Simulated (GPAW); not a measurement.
Consider CdO (Monteponite, Fm-3m).

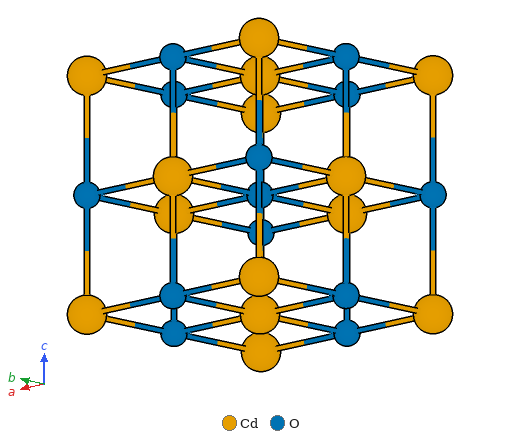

The structure (cadmium orange, oxygen blue). Some periodic images of atoms are drawn too.

```
Cd O
1.0
     0.00000    2.34950    2.34950
     2.34950    0.00000    2.34950
     2.34950    2.34950    0.00000
Cd O
1 1
Direct
  0.00000 0.00000 0.00000
  0.50000 0.50000 0.50000
```

Absorber: atom 2, with 6 Cd at 2.35 Å (octahedral, site symmetry m-3m). Method: GPAW, LDA, excited-electron core hole (neutral cell), 12-atom cell with 5.8 Å between holes, 4×5×5 k points, dipole transitions, Gaussian full width 0.9 eV up to 4 eV, rising linearly to 3.5 eV at 25 eV.

Q: Predict the near-edge structure at the O K edge.

Main maxima up to 24 eV above the zero (height): 2.1 eV (2.33), 4.1 eV (2.04), 5.4 eV (2.13), 9.6 eV (1.05) and 21.9 eV (2.25). A K edge sees empty p states on the absorber. The total-energy difference is 533.55 eV. One term is added: -8.83 eV, since the hole is spin-paired here and a spin-polarised one costs that much less in the free atom (computed apart). The photon energy is then 524.72 eV. The functional leaves an error in such absolute values: in the free atom LDA prices this hole 4.1 eV below PBE (computed apart), and PBE is itself good to a few eV.

The O K spectrum (energy from the lowest empty level; intensity scaled to a mean of 1 over the first 20 eV):

```csv
E (eV),intensity
-2.0,0.00
-0.5,0.08
1.0,1.49
2.5,2.26
4.0,2.01
5.5,2.12
7.0,1.10
8.5,0.69
10.0,0.96
11.5,0.36
13.0,0.30
14.5,0.27
16.0,0.32
17.5,0.52
19.0,0.89
20.5,1.74
22.0,2.25
23.5,1.65
25.0,0.92
26.5,0.55
28.0,0.53
29.5,0.86
31.0,1.17
```

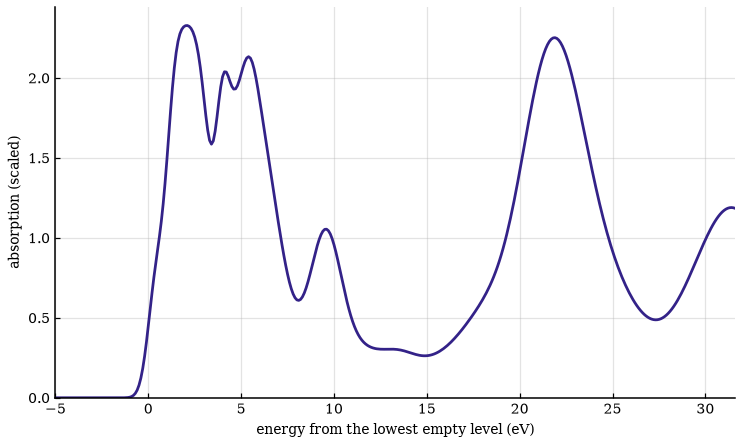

The O K edge.

The unit cell's mesh shows no gap over 0.35 eV. That is right for a metallic compound; for a small-gap or correlated insulator it would be the fault of the functional or of the assumed magnetic order, and the hole would be screened too well. The holes are only 5.8 Å apart, so the shape is probably not converged with cell size; no larger cell was run here. The mesh is coarse (0.29 Å⁻¹ between points), so small maxima may be mesh ripples. Lifetime broadening is put in by hand, and intensities beyond about 20 eV depend on it and on the partial waves. The structure is a published determination, not relaxed.

Run times and hardware (GPAW, LDA, CdO, cutoff 500 eV), all on 4 MPI ranks of Intel Xeon Platinum 8488C (Sapphire Rapids), shared host:

| run | atoms | k-mesh | spectrum's k-mesh | empty bands | core hole | wall time |
| --- | --- | --- | --- | --- | --- | --- |
| SCF | 2 | 9×9×9 | – | – | – | 5.2 s |
| core-level spectrum | 12 | 4×4×4 | 4×5×5 | 96 | XCH | 1.8 min |

[Banner, clock and machine lines of the logs are left out without a mark of their own.]

[Logs are printed without paths, hosts, clocks, repeated set-up lines and the standing remarks that a program may print on its own settings, such as how far it seeks lower states.]

[Hosts, paths, dates, database ids (printed as entryN), source tags and the programs' standing remarks are cut or masked in the printed files.]

[Lists of maxima count a maximum above −3 eV only where it reaches 4 % of the highest in the window and stands out from its surroundings by 2 % of it (1.5 % where it reaches 55 %); shoulders and weaker maxima are passed over, and of the rest the first, up to two pre-edge ones and the few strongest are named.]
